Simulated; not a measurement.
Run report: TiO2, single-point calculation

System: TiO2 (P4₂/mnm, 6 atoms in the cell).
Method: DFT, LDA, PAW with the program's default frozen-core files, scalar-relativistic; levels and slopes on a fine mesh, independent-particle optical spectra, no spin polarisation.

The structure derives from an entry of the Crystallography Open Database. It belongs to a series of runs on one base structure; here: PAW files in place of LAPW. Figures and captions count atoms from 1; the log counts them from 0 in places.

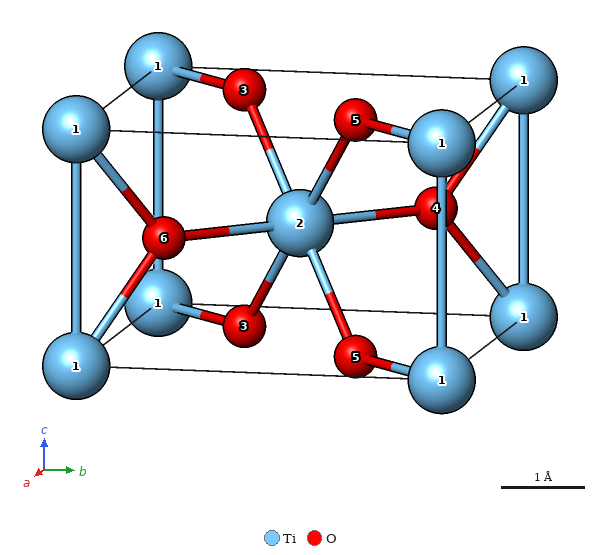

The structure (ball-and-stick view of the cell of the calculation, seen slightly off an axis; atoms are numbered from 1 in the order of the input). An atom can appear more than once, as a periodic image. Near neighbours in the periodic cell (some may lie outside the picture): Ti has 6 O at 1.93 to 1.96 Å and 2 Ti at 2.92 Å; O has 3 Ti at 1.93 to 1.96 Å.

Summary:

- outcome: converged
- space group (tolerance 0.01 Å): P4₂/mnm (136)
- electrons treated: 48
- free energy: −7130.3965 eV
- Fermi energy: 9.274 eV
- gap on the k-point mesh: 1.86 eV
- pressure: −0.01 GPa
- largest force (length of the vector): under 0.001 eV/Å
- hardware: 2 threads of Arm Neoverse V2, 24 GiB of memory available, shared host
- wall time: 47 s (CPU time 92 s)
- peak memory: 1.2 GiB

Input:
```yaml
crystal:
  lattice:
    - [4.54816137237, 0.0, 0.0]
    - [0.0, 4.54816137237, 0.0]
    - [0.0, 0.0, 2.91712839111]
  atoms:
    - { symbol: Ti, position: [0.0, 0.0, 0.0] }
    - { symbol: Ti, position: [0.5, 0.5, 0.5] }
    - { symbol: O, position: [0.303966119656, 0.303966119656, 0.0] }
    - { symbol: O, position: [0.196033880344, 0.803966119656, 0.5] }
    - { symbol: O, position: [0.696033880344, 0.696033880344, 0.0] }
    - { symbol: O, position: [0.803966119656, 0.196033880344, 0.5] }
kpoints:
  mp_grid: { grid: [6, 6, 8] }
scf:
  occupations: { method: fixed }
hamiltonian:
  xc: lda
  pseudopotentials: { kind: paw }
output:
  forces: true
  stress: true
  eigenvalues: true
  eigenstates:
    nscf_kmesh: { grid: [6, 6, 10] }
    de_dk: true
    e_range: [-9, 11.85818340325]
  optics:
    e_range: [0, 25]
    de: 0.2
    sigma: 0.15
    bands: { spectra_wanted_up_to: 25 }
    nscf_kmesh: { grid: [6, 6, 10] }
checkpoint:
  write: ck
  write_wavefunctions: false
```

Command:
```bash
dft run input.yaml --threads 2 --pin off --max-ram 6144MiB --backend cpu --events-out ev --progress --plain --runs-dir out
```

Output:
```
Engine: dft, aarch64-unknown-linux-gnu
Pseudopotentials: kind: paw
Pseudopotential: Ti, paw, valence charge 12, recommended cutoff 420 eV (normal), Ti.paw
Pseudopotential: O, paw, valence charge 6, recommended cutoff 420 eV (normal), O.paw
Functional definition: SPW92
  exchange = slater_x
  correlation = pw_c
Crystal: 6 atoms, lattice volume = 60.343 Å³
Basis set: ecut = 420 eV, 1161 PW (Γ)
Bands: 30, of which v1, the nominal top of the filled ones, is band 24 counted from 1 (23 counted from 0)
Symmetry: 16 space group operations
Space group: P42/mnm (ITA 136), of the structure as read, at distance tolerance 3.9e-5 Å
k-points: 50 of 288
Non-local potential: Ti, projectors of the file, l = 0: 3, l = 1: 2, l = 2: 3, l = 3: 1
Non-local potential: O, projectors of the file, l = 0: 2, l = 1: 2, l = 2: 1
PAW form: soft (Blöchl's): semilocal exchange-correlation on the pseudo side does not see the compensation charge
PAW frozen core: Ti, regenerated for the run's functional, and the local potential with it (the file was generated under x = pbe(κ = 0.804, μ = 0.2195149727645171), c = pbe(β = 0.06672455060314922))
PAW frozen core: O, regenerated for the run's functional, and the local potential with it (the file was generated under x = pbe(κ = 0.804, μ = 0.2195149727645171), c = pbe(β = 0.06672455060314922))
PAW one-centre angular grid: Ti, 590 points (default); XC on 64 Gauss nodes
PAW one-centre angular grid: O, 110 points (default); XC on 64 Gauss nodes
Initial density: superposition of atomic densities (neutral atoms: chi_scale 0, normalization atom), corrected by the library's trained network
Initial wavefunctions: pseudopotential atomic-orbital guess
Functional: x = slater, c = lda
SCF iter   1: F=—  HF=-7130.459406 eV  |F-HF|=—  |Δ(HF+E_count)|=         —  Δρ=2.32e-2  dr2=3.03e-1  ethr=1.77e-3  ⟨swp⟩=3.9  Hψ=5608  notcnv=0  defer=110
preconditioner: auto → Resta (q_TF=auto, 2.626 Å⁻¹)  ε∞=9.3  [insulator: Δε(μ)=1.606 eV  Ē_g=9.394 eV  n_scr=18 (ndim 8)  ℏωp=27.0 eV  f_vac=0.015  ε∞_Penn≈9.3]
SCF iter   2: F=—  HF=-7130.409840 eV  |F-HF|=—  |Δ(HF+E_count)|=   4.96e-2  Δρ=1.17e-2  dr2=6.29e-2  ethr=6.32e-4  ⟨swp⟩=2.1  Hψ=2549  notcnv=0  defer=182
SCF iter   3: F=—  HF=-7130.398119 eV  |F-HF|=—  |Δ(HF+E_count)|=   1.17e-2  Δρ=3.74e-3  dr2=5.77e-3  ethr=1.31e-4  ⟨swp⟩=2.0  Hψ=2129  notcnv=0  defer=188
SCF iter   4: F=—  HF=-7130.396575 eV  |F-HF|=—  |Δ(HF+E_count)|=   1.54e-3  Δρ=7.80e-4  dr2=2.76e-4  ethr=1.20e-5  ⟨swp⟩=2.1  Hψ=2560  notcnv=0  defer=199
SCF iter   5: F=—  HF=-7130.396542 eV  |F-HF|=—  |Δ(HF+E_count)|=   3.32e-5  Δρ=1.32e-4  dr2=1.12e-5  ethr=5.74e-7  ⟨swp⟩=2.0  Hψ=2060  notcnv=0  defer=115
SCF iter   6: F=—  HF=-7130.396544 eV  |F-HF|=—  |Δ(HF+E_count)|=   2.02e-6  Δρ=5.36e-5  dr2=1.50e-6  ethr=2.34e-8  ⟨swp⟩=2.5  Hψ=2642  notcnv=0  defer=78
SCF iter   7: F=—  HF=-7130.396542 eV  |F-HF|=—  |Δ(HF+E_count)|=   1.29e-6  Δρ=8.97e-6  dr2=5.16e-8  ethr=3.12e-9  ⟨swp⟩=2.5  Hψ=2318  notcnv=0  defer=78
SCF iter   8: F=—  HF=-7130.396542 eV  |F-HF|=—  |Δ(HF+E_count)|=   3.40e-9  Δρ=2.33e-6  dr2=4.40e-9  ethr=1.08e-10  ⟨swp⟩=2.5  Hψ=2700  notcnv=0  defer=78
SCF iter   9: F=—  HF=-7130.396542 eV  |F-HF|=—  |Δ(HF+E_count)|=  5.15e-10  Δρ=4.42e-7  dr2=1.31e-10  ethr=9.16e-12  ⟨swp⟩=2.0  Hψ=1936  notcnv=0  defer=78
SCF iter  10: F=-7130.396542 eV  HF=-7130.396542 eV  |F-HF|=2.73e-12  |Δ(HF+E_count)|=  4.55e-12  Δρ=7.34e-8  dr2=3.45e-12  ethr=1.00e-12  ⟨swp⟩=10.5  Hψ=7455  notcnv=0
SCF 1 converged in 10 iterations: F = -7130.396542 eV  dr2 = 3.45e-12
  greatest PAW one-centre occupation: 0.999 electrons in one spin orbital (limit 2), on the Ti atom at site 1 (counted from 0), in its partial waves of l = 0
```

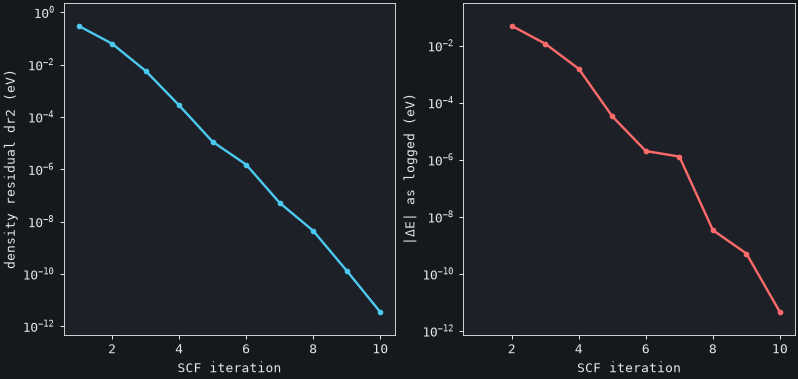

Convergence of the self-consistent field: density residual dr2 and size of the energy change against the SCF iteration. The residual falls at every step.

```
NSCF: frozen V_eff on 60 k-points
Optics k sum: 0 of 60 k-points
Optics k sum: 3 of 60 k-points
Optics k sum: 6 of 60 k-points
Optics k sum: 9 of 60 k-points
Optics k sum: 12 of 60 k-points
Optics k sum: 15 of 60 k-points
Optics k sum: 18 of 60 k-points
Optics k sum: 21 of 60 k-points
Optics k sum: 24 of 60 k-points
Optics k sum: 27 of 60 k-points
Optics k sum: 30 of 60 k-points
Optics k sum: 33 of 60 k-points
Optics k sum: 36 of 60 k-points
Optics k sum: 39 of 60 k-points
Optics k sum: 42 of 60 k-points
Optics k sum: 45 of 60 k-points
Optics k sum: 48 of 60 k-points
Optics k sum: 51 of 60 k-points
Optics k sum: 54 of 60 k-points
Optics k sum: 57 of 60 k-points
Optics k sum: 60 of 60 k-points
Optics k sum: 0 of 60 k-points
Optics k sum: 3 of 60 k-points
Optics k sum: 6 of 60 k-points
Optics k sum: 9 of 60 k-points
Optics k sum: 12 of 60 k-points
Optics k sum: 15 of 60 k-points
Optics k sum: 18 of 60 k-points
Optics k sum: 21 of 60 k-points
Optics k sum: 24 of 60 k-points
Optics k sum: 27 of 60 k-points
Optics k sum: 30 of 60 k-points
Optics k sum: 33 of 60 k-points
Optics k sum: 36 of 60 k-points
Optics k sum: 39 of 60 k-points
Optics k sum: 42 of 60 k-points
Optics k sum: 45 of 60 k-points
Optics k sum: 48 of 60 k-points
Optics k sum: 51 of 60 k-points
Optics k sum: 54 of 60 k-points
Optics k sum: 57 of 60 k-points
Optics k sum: 60 of 60 k-points
NSCF: frozen V_eff on 60 k-points
output.optics: what the bands over the 68 summed would add to eps1, eps2 and the energy-loss function is held between a lower and an upper bound (7 Lanczos steps). eps1, eps2 and their loss function (loss_summed_bands) are given on every row as the summed bands alone make them. Along an axis, on a row where the two bounds hold the loss function to about 1 % of the greater of itself and 0.5 % of |1/eps|, its cell (loss_completed) is given, with the completed eps1 and eps2 that it is formed of (a cell that is left empty reads nan in the table and null in the record). The two bounds hold it so along every axis on all 126 rows up to 25.000 eV. The run works to bound the rows up to 25.000 eV and no higher ones: a peak of the loss function over that energy may be left empty with no warning. To have the run work for it, set output.optics.bands.spectra_wanted_up_to to a higher energy. perfect_screening_sum, loss_f_sum_n_eff and, beside carriers, perfect_screening_limit are those of loss_summed_bands: over the bounded function the two sums would run over rows that are not all bounded, and lack what the bands left out lay past the top of the energy grid. Bounded is said of the bands left out alone, which are those that the basis at basis.ecutwfc holds: it says nothing of that cutoff, of the k-point mesh, of what the sum inside its cells errs by (eps2_relative_error), of the factors of all_electron_strengths, nor of how far the SCF is converged. The bands left out are taken at the k-points, and what their mean over the points' cells stands off that by is in neither bound: the run's estimate of it, which the test of a row counts in, is 0.07 % of |eps| at the most among the values given; where the mean stood off by over 0.5 % the points' spread read 0.1 to 3 times that
SCF converged after 10 iterations
Free energy (F): -7130.396542 eV
Harris-Foulkes:  -7130.396542 eV  (|F-HF|=2.73e-12)
Internal energy: -7130.396542 eV  (E = F + TS)
E sigma→0 (E₀):  -7130.396542 eV
Fermi energy:    9.273997 eV
--- Per-component energies (eV) ---
  E_band       = -378.132315
  E_kinetic    = 1245.376540
  E_local      = -3034.922699  (includes V_loc(G=0)·N_el)
  E_nonlocal   = 212.018854
  E_hartree    = 1150.850090
  E_xc         = -486.333821
  E_vxc        = -620.147826  (∫ρ·V_xc dr)
  E_paw        = -2581.375782  (= ΣΔE_a)
  E_vpaw       = -482.167764  (= ΣTr[D̂ρ^β])
  E_aug_tail   = 0.010408  (compensation charges beyond the density's cutoff)
  E_ewald      = -3637.059718
  E_core_change = 1.039587  (= ΣΔE_core)
  E_smearing   = -0.000000  (= −TS)
  E_closure    = -0.000000  (closes the sum)
  Σ components = -7130.396542   (vs F -7130.396542, Δ=0.00e0)
--- Forces (eV/Å), atoms counted from 1 ---
  atom   1  Ti     0.00000000    -0.00000000     0.00000000
  atom   2  Ti     0.00000000     0.00000000     0.00000000
  atom   3  O      0.00002001     0.00002001     0.00000000
  atom   4  O     -0.00002001     0.00002001     0.00000000
  atom   5  O     -0.00002001    -0.00002001     0.00000000
  atom   6  O      0.00002001    -0.00002001     0.00000000
  max |Σ_I F_I| component: 2.60e-18 eV/Å
--- Stress (GPa, compression-positive) ---
       -0.012266       0.000000       0.000000
        0.000000      -0.012266       0.000000
        0.000000       0.000000      -0.005345
  P = ⅓ Tr σ = -0.0100 GPa (-0.100 kbar)
--- Band table (eV; the first three rows and the last of 50) ---
  k-point 0: bands = ["-46.8681", "-46.8463", "-23.5454", "-23.5454", "-23.3491", "-23.3491", "-23.3071", "-23.2649", "-8.8307", "-7.5536", "-6.7001", "-6.7001", "3.2830", "3.6890", "3.9987", "5.3280", "5.3280", "6.6171", "6.6171", "7.2693", "8.5859", "8.8059", "8.8059", "9.2740", "11.1321", "11.4142", "11.7193", "11.8342", "11.8342", "13.9841"]
  k-point 1: bands = ["-46.8598", "-46.8396", "-23.5248", "-23.5248", "-23.3874", "-23.3497", "-23.3451", "-23.3451", "-8.6488", "-7.4466", "-6.7899", "-6.7899", "3.5240", "3.8747", "4.1877", "5.1334", "5.1334", "6.7759", "6.9536", "6.9536", "7.9208", "8.4798", "8.4798", "9.1881", "11.5409", "11.5864", "11.6113", "12.0439", "12.0439", "13.9395"]
  k-point 2: bands = ["-46.8392", "-46.8237", "-23.5766", "-23.5499", "-23.4725", "-23.4725", "-23.3373", "-23.3373", "-8.1791", "-7.2131", "-7.0056", "-7.0056", "4.1357", "4.3236", "4.7414", "4.9869", "4.9869", "5.8288", "6.7304", "7.4450", "7.4450", "7.7215", "7.7215", "8.7612", "11.5322", "11.8771", "12.1949", "12.5019", "12.5019", "13.5536"]
  k-point 49: bands = ["-46.8053", "-46.8053", "-23.8269", "-23.8269", "-23.3827", "-23.3827", "-23.3463", "-23.3463", "-7.4140", "-7.4140", "-7.0523", "-7.0523", "4.2768", "4.2768", "4.5483", "4.5483", "5.6249", "5.6249", "6.4571", "6.4571", "7.8936", "7.8936", "8.5974", "8.5974", "11.9237", "11.9237", "12.5504", "12.5504", "12.6351", "12.6351"]
--- Fermi surface from the table of eigenstates not read: on its mesh, or on one of the eight of every second point, the electrons fill whole bands (an insulator's do; a metal wants a denser output.eigenstates.nscf_kmesh) ---
```
